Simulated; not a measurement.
# V_O (site 2) (+1) in a 216-atom cell of Li2Si2O5 (Ccc2), part 2 of 2

Wanted: the geometry of V_O (site 2) at charge +1 in Li2Si2O5 (Ccc2), and the states that it brings. We take a cell of 216 host atoms with 1 O taken out.

Plane-wave PAW DFT, PBEsol; relaxation and single points of a defect supercell at fixed charge in a uniform background.

So far: The structure; Relaxation, PBEsol.

**2. Relaxation, PBEsol (continued)**

Level of this step: plane-wave PAW DFT, PBEsol; relaxation of all atoms of a defect supercell at fixed charge in a uniform background.

Step by step:

```csv
step,energy less that of the first step (eV),largest force component (eV/Å)
1,0.0000,7.5556
2,-9.4574,4.1513
3,-15.4713,0.8537
4,-15.7987,0.2161
5,-15.6549,0.3071
6,-15.8311,0.0500
7,-15.8339,0.0268
8,-15.8347,0.0186
9,-15.8354,0.0164
10,-15.8357,0.0138
11,-15.8359,0.0088
12,-15.8359,0.0088
```

Relaxation step 5 was tried and not accepted.

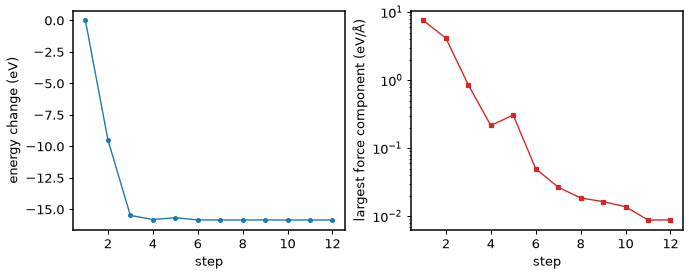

Energy and largest force along the relaxation.

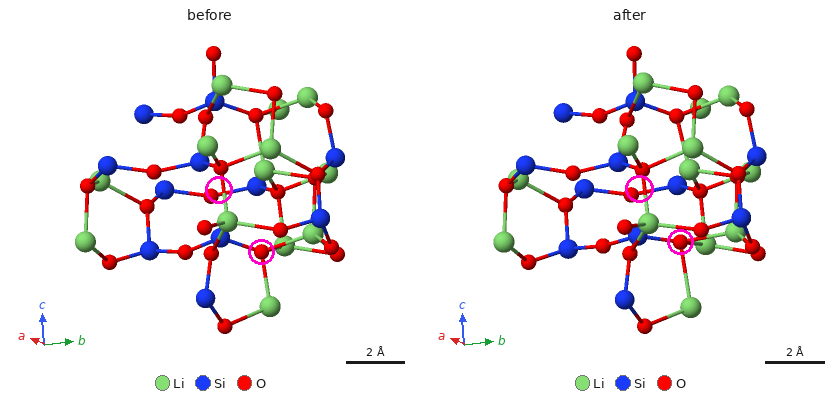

Before and after: the atoms that start within 5 Å of the centre. O60, which moves most, is ringed if it is among them. A ring with no atom in it marks the empty centre.

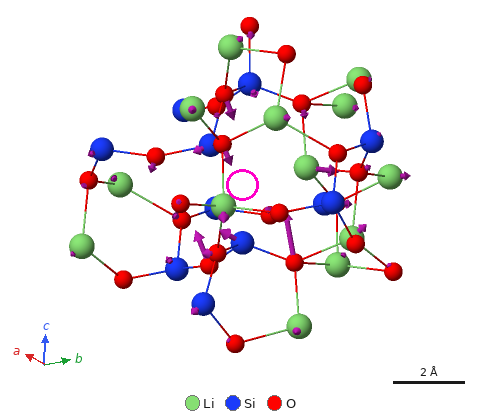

Displacements in the relaxation from the typed sites near the centre, exaggerated, the mean shift taken out; the longest in the cell stands for 0.34 Å. A ring marks the centre wherever it is empty.

The atoms that moved most (Å, from the sites as typed, ahead of the random displacement, the mean shift of all atoms taken out):

```csv
atom,dx,dy,dz,length
O60,-0.137,0.003,-0.311,0.340
O58,-0.118,-0.031,-0.192,0.228
Li75,0.144,0.112,-0.003,0.182
Si52,-0.148,-0.048,-0.034,0.160
O210,0.091,0.009,0.127,0.156
O162,0.061,0.020,0.104,0.122
Li150,-0.040,0.033,0.096,0.109
Si190,-0.066,-0.042,0.047,0.091
```

The largest force component ends at 0.0088 eV/Å, within the tolerance of 0.01 eV/Å. The energy fell by 15.84 eV, counted from the randomly displaced start.

Neighbours of the ideal centre at the end:

```csv
atom,distance (Å)
Si52,1.607
Si190,1.703
Li75,2.216
O60,2.365
O210,2.482
O58,2.522
O162,2.627
O204,2.643
O174,2.692
```

**3. Single point**

This run also reports how far each state near the gap is spread, and the spin density at the nuclei.

qp1_M1.point/input.yaml

```yaml
crystal:
  checkpoint: "../qp1_M1.relax_smeared.run"
  host: checkpoint
total_charge: 1
basis:
  ecutwfc: 420
  xc_grid: 2
hamiltonian:
  xc: pbesol
kpoints:
  mp_grid: { grid: [1, 1, 1] }
magnetization:
  spin_polarized: true
  initial_magnetization: 1
  spin_locking: { lock_magnetization: hard }
scf:
  occupations: { method: fermi_dirac, width: 0.01 }
  max_iter: 80
output:
  forces: true
  eigenvalues: true
  charged_corrections:
    epsilon: [2.52, 2.54, 2.57]
    static_epsilon: [5.05, 4.97, 5.61]
    defect_position: [0.452565, 0.362839, 0.643439]
  eigenstates: { localisation: true }
  populations: true
  efg: {}
  band_densities: [{ bands: [v1, v1] }, { bands: [c1, c1] }]
  write_density: true
  write_potential: true
  volumetric_format: npy
checkpoint:
  read: "../qp1_M1.relax_smeared.run"
  write: "../qp1_M1.point.run"
  compress: false
  write_wavefunctions: false
  write_every: 100000
```

Command:

```
> dft run input.yaml --threads 4 --pin off --max-ram 15073MiB --backend cpu --events-out ev --progress --plain --runs-dir out
```

Numbers of over 12 decimals in the logs are rounded to 6 here.

Log:

```text
[...]
crystal.checkpoint: the structure is that of <dir>, a `relax` run, at its step 12: its result, under pbesol at a charge of 1 e; 215 atoms read, 0 with a starting moment; crystal.structure_sha256 for this input is
[...]
Crystal: 215 atoms, lattice volume = 2456.371 Å³
Basis set: ecut = 420 eV, 47987 PW (Γ), exchange–correlation on 160×200×200 points (8 copies of the dense FFT grid, shifted against one another)
Bands: 740, of which v1, the nominal top of the filled ones, is band 525 counted from 1 (524 counted from 0)
Symmetry: 1 space group operations
[...]
k-points: 1
[...]
Starting moments: Σ|m| = 1 μB on 215 of 215 sites; this step starts from the density that it was given
[...]
SCF iter   1: F=—  HF=-106587.942735 eV  |F-HF|=—  |Δ(HF+E_count)|=         —  Δρ=7.07e-7 (↑7.07e-7 ↓7.00e-7)  dr2=3.06e-8  dr2_m=1.42e-10  M=1.000 μB ∫|m|=1.046 μB  β_m=0.30  ethr=9.27e-12  ⟨swp⟩=4.0  Hψ=3469  notcnv=0
[...]
SCF iter   2: F=-106587.942735 eV  HF=-106587.942735 eV  |F-HF|=6.26e-9  |Δ(HF+E_count)|=   2.56e-9  Δρ=4.75e-7 (↑4.75e-7 ↓4.70e-7)  dr2=1.61e-8  dr2_m=7.51e-11  M=1.000 μB ∫|m|=1.046 μB  ethr=2.92e-12  ⟨swp⟩=6.0  Hψ=6213  notcnv=0
SCF 1 converged in 2 iterations: F = -106587.942735 eV  dr2 = 1.61e-8
[...]
SCF converged after 2 iterations
Magnetization: 1.0000 μB (525.0000 up, 524.0000 down)
Absolute magnetization: 1.0496 μB (∫|ρ↑−ρ↓|, with the PAW one-centre terms)
[...]
Per-site moments (μB) at R_I (Å): [(9.358142343695298e-6, 0.798475), (9.104209617116802e-6, 0.795650), (1.4769162666953117e-7, 0.797781), [... 212 left out ...]
Free energy (F): -106587.942735 eV
[...]
Internal energy: -106587.942735 eV  (E = F + TS)
E sigma→0 (E₀):  -106587.942735 eV
Fermi energy:    3.427804 (↑ 5.318409, ↓ 3.288592) eV
[...]
--- Forces (eV/Å), atoms counted from 1 ---
  atom   1  Li    -0.00051276     0.00068096     0.00072191
  atom   2  Li    -0.00077030    -0.00064025     0.00055830
  [... 49 atoms left out ...]
  atom  52  Si     0.00187032     0.00160570    -0.00701267
  [... 5 atoms left out ...]
  atom  58  O     -0.00274763    -0.00037723     0.00879835
  [... 1 atom left out ...]
  atom  60  O     -0.00344915    -0.00424562     0.00073827
  [... 14 atoms left out ...]
  atom  75  Li     0.00308329    -0.00090085     0.00142483
  [... 11 atoms left out ...]
  atom  87  Si     0.00035423     0.00148453     0.00209304
  [... 74 atoms left out ...]
  atom 162  O      0.00192688     0.00089895    -0.00006218
  [... 11 atoms left out ...]
  atom 174  O      0.00222301     0.00044948    -0.00063172
  [... 15 atoms left out ...]
  atom 190  Si    -0.00118057     0.00097397     0.00386288
  [... 13 atoms left out ...]
  atom 204  O     -0.00158098    -0.00033068    -0.00194790
  [... 5 atoms left out ...]
  atom 210  O      0.00084593    -0.00392534    -0.00244207
  [... 5 atoms left out ...]
  max |Σ_I F_I| component: 4.50e-5 eV/Å
--- PAW observables at the nuclei: V_zz in 10²¹ V/m², potentials from the cell's mean, atoms counted from 1 ---
  [... 102 lines on atoms farther from the defect left out ...]
  atom  52  Si V_zz =    +6.191067   η = 0.6466   by run symmetry: allowed
            electrostatic potential = -1354.083532 V   contact ρ = 12755.255002 e/Å³   contact ρ_s (e/Å³): all electrons +1.621227, valence +1.633174
  [... 10 lines on atoms farther from the defect left out ...]
  atom  58  O  V_zz =    +9.785157   η = 0.3453   by run symmetry: allowed
[...]
atom  60  O  V_zz =    +5.794062   η = 0.8127   by run symmetry: allowed
[...]
atom  75  Li V_zz =    +0.327784   η = 0.1002   by run symmetry: allowed
[...]
atom  87  Si V_zz =    -4.072716   η = 0.6404   by run symmetry: allowed
[...]
atom 162  O  V_zz =    +5.336356   η = 0.6874   by run symmetry: allowed
[...]
atom 174  O  V_zz =    +8.590240   η = 0.6201   by run symmetry: allowed
[...]
atom 190  Si V_zz =    +6.760511   η = 0.6849   by run symmetry: allowed
[...]
atom 204  O  V_zz =    +9.543852   η = 0.2098   by run symmetry: allowed
[...]
atom 210  O  V_zz =    +8.209413   η = 0.8512   by run symmetry: allowed
[...]
F Makov-Payne    = n/a  (the rows are of the electrons' constant alone; dft place-levels tells what screens the charge)
[...]
--- Band table (eV) ---
[...]
--- Löwdin populations: 215 sites ---
  site symbol       q [e]    m [muB]
     0     Li      2.2181     0.0000
     1     Li      2.2187     0.0001
  [... 49 atoms left out ...]
    51     Si      2.5653     0.2543
  [... 5 atoms left out ...]
    57      O      6.7538     0.0478
  [... 1 atom left out ...]
    59      O      6.8802     0.0939
  [... 14 atoms left out ...]
    74     Li      2.2172     0.0095
  [... 11 atoms left out ...]
    86     Si      2.3278    -0.0002
  [... 74 atoms left out ...]
   161      O      6.8900     0.1068
  [... 11 atoms left out ...]
   173      O      6.7856     0.0312
  [... 15 atoms left out ...]
   189     Si      2.5456     0.2358
  [... 13 atoms left out ...]
   203      O      6.7524     0.0486
  [... 5 atoms left out ...]
   209      O      6.7714     0.0364
  [... 5 atoms left out ...]
  spilling = 0.012483 (of n_electrons = 1049.000000)
--- Band densities, each state counted as filled ---
  window                                       electrons  max residual (eV)  cut levels
  bands: [v1, v1]                    1.000000 + 1.000000             2.0e-5           0
  bands: [c1, c1]                    1.000000 + 1.000000             1.3e-5           0
```

It took 2.6 min on 4 threads of Arm Neoverse V1, shared host; peak memory 7.4 GiB; 10 min of CPU time.

From eigenstates.tsv, first k-point; energies on the run's zero. The participation number counts the atoms that a state is spread over, of 215; bands count from 0.

```csv
spin,band,energy (eV),occupation,participation,largest share on,share
down,518,2.515,1.00,18.5,O94,0.15
down,519,2.551,1.00,28.9,O107,0.09
down,520,2.560,1.00,25.1,O124,0.11
down,521,2.564,1.00,47.2,O127,0.06
down,522,2.576,1.00,39.6,O23,0.07
down,523,2.620,1.00,41.1,O127,0.06
down,524,3.957,0.00,6.6,Si52,0.25
down,525,7.822,0.00,191.4,O201,0.01
down,526,8.271,0.00,12.0,Si190,0.19
down,527,8.569,0.00,165.8,O58,0.01
down,528,8.896,0.00,41.5,Li75,0.09
up,519,2.551,1.00,28.8,O107,0.09
up,520,2.559,1.00,25.4,O124,0.10
up,521,2.563,1.00,45.1,O127,0.06
up,522,2.575,1.00,38.9,O23,0.07
up,523,2.620,1.00,40.9,O127,0.06
up,524,2.899,1.00,8.4,Si52,0.21
up,525,7.738,0.00,7.6,Si190,0.24
up,526,7.808,0.00,165.6,Si190,0.03
up,527,8.546,0.00,134.2,O58,0.02
up,528,8.631,0.00,17.0,Li75,0.16
up,529,8.929,0.00,101.8,Si52,0.03
```

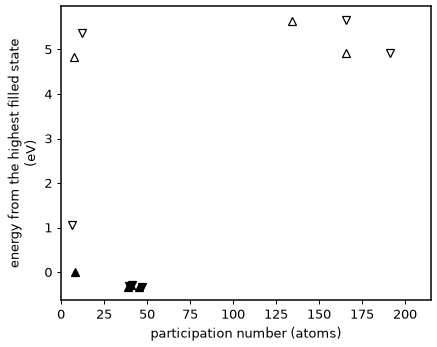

States next to the filling edge at the first k-point: energy against spread. Filled marks are occupied, open marks empty; triangles up and down are the spins.

Under PBEsol at the zone centre alone, the highest filled state is spin up, spread over 8 of 215 atoms, and the lowest empty one, 1.06 eV above it, is spin down, spread over 7 of 215 atoms.

Löwdin populations of the atoms near the centre, and their excess over far atoms of the same element, which can also hold differences between inequivalent host sites (the log counts sites from 0):

```csv
atom,distance from the centre (Å),electrons,excess
Si52,1.61,2.565,0.236
Si190,1.70,2.546,0.216
Li75,2.22,2.217,-0.001
O60,2.36,6.880,0.014
O210,2.48,6.771,-0.095
O58,2.52,6.754,-0.112
O162,2.63,6.890,0.024
O204,2.64,6.752,-0.114
```

The largest moments in the atoms' spheres: O162 0.08, O60 0.07, O204 0.04, O58 0.04, O210 0.03, O174 0.03 μB.

Isotropic hyperfine couplings from the contact spin densities (Fermi contact term with core polarisation, no dipolar part), the largest:

```csv
atom,isotope,distance from the centre (Å),contact spin density (e/Å³),A (MHz)
Si52,29Si,1.61,1.62,-213.5
Si190,29Si,1.70,1.37,-180.9
O204,17O,2.64,0.521,-46.8
O174,17O,2.69,0.466,-41.9
O58,17O,2.52,0.292,-26.2
O162,17O,2.63,0.191,-17.2
O60,17O,2.36,0.180,-16.2
O210,17O,2.48,0.161,-14.5
Si154,29Si,4.33,0.0796,-10.5
Si188,29Si,4.17,0.0695,-9.1
```

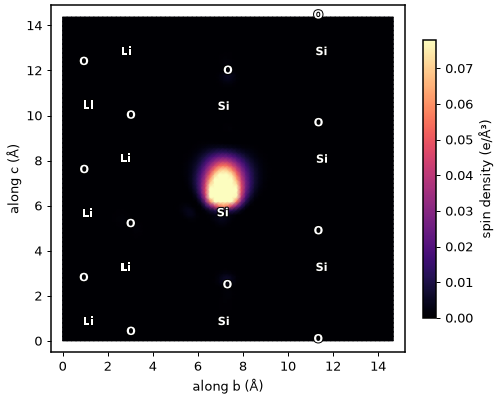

Spin density in the bc plane at fractional x = 0.453, through the centre, with atoms of Li and Si and O within 0.45 Å of it.

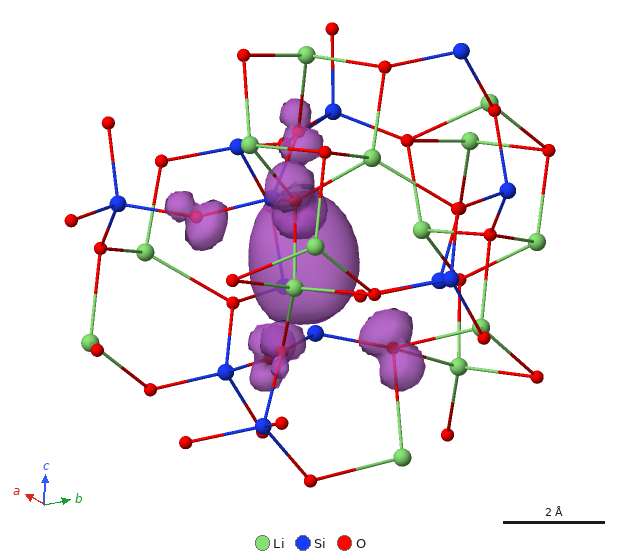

Surface of spin density = 0.023 e/Å³, which holds about 70 % of the integral of its size. Atoms within 5.5 Å of the centre are drawn.

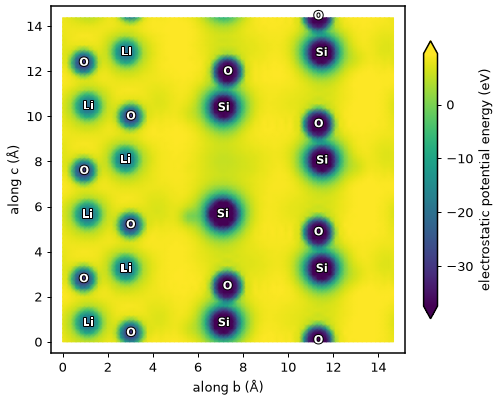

Electrostatic potential energy in the bc plane at fractional x = 0.453, through the centre, with atoms of Li and Si and O within 0.45 Å of it. With pseudopotentials it is smooth inside the atoms' cores, unlike the true potential.

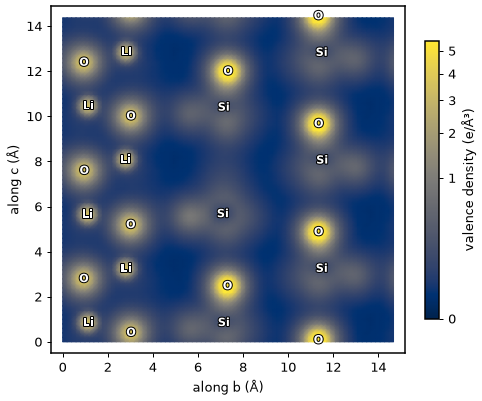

Valence density in the bc plane at fractional x = 0.453, through the centre, with atoms of Li and Si and O within 0.45 Å of it. It is the smooth field of the valence electrons, not physical close to the nuclei. The colour scale is stretched toward low values.

From the caveats of place-levels on the PBEsol run of this state at the zone centre alone, each cut to its opening words:

- charge +1 (1 μB): its only k-point is the zone centre, where a defect's energies can be off by tenths of an eV or more
- charge +1 (1 μB): flagged: stability check not made

**4. Results**

```yaml
charge: +1
total_moment: 1.00 μB, locked in the input
energy_gained_in_the_first_finished_relaxation_of_this_state_as_set_up: 15.84 eV, from the randomly displaced start
largest_displacement_from_the_ideal_sites: 0.34 Å
atoms_nearest_to_the_centre: Si 1.61, Si 1.70, Li 2.22, O 2.36, O 2.48, O 2.52 Å
highest_filled_state_at_the_first_k_point: spin up, spread over 8 of 215 atoms
lowest_empty_state_at_the_first_k_point: 1.06 eV above it, spin down, spread over 7 of 215 atoms
largest_contact_hyperfine_coupling: -214 MHz (29Si, Si52)
```

At charge +1 the cell relaxes by 15.84 eV from its start (a figure that depends in part on that start) in its first finished relaxation; after the last one (PBEsol) atoms stand up to 0.34 Å from the ideal sites; at the first k-point the highest filled state is spread over 8 of 215 atoms and the lowest empty one lies 1.06 eV above it. place-levels (PBEsol) holds charge +1 at 1 μB. The energy fell by 15.836 eV from the randomly displaced start; against the sites as typed, O60 ends farthest off, by 0.34 Å, once the mean shift is taken out. Against a neutral run at the same places, place-levels reads the difference in charge as narrow (1.12 Å where it is widest against the cell, wide from 2.02 Å); the carrier so read can be that of either run. Keep in mind: PBEsol makes the gap too small and tends to spread out bound carriers.

[Logs are printed without paths, hosts, clocks, repeated set-up lines and the standing remarks that a program may print on its own settings, such as how far it seeks lower states.]

[Hosts, paths, dates, database ids (printed as entryN), source tags and the programs' standing remarks are cut or masked in the printed files.]

[A defect's name tells the site on which it was built; relaxed atoms can leave that site.]

[For some hosts the program warned that the k-mesh of the response run may be too coarse for force constants and the static dielectric constant; such warnings are not shown here.]
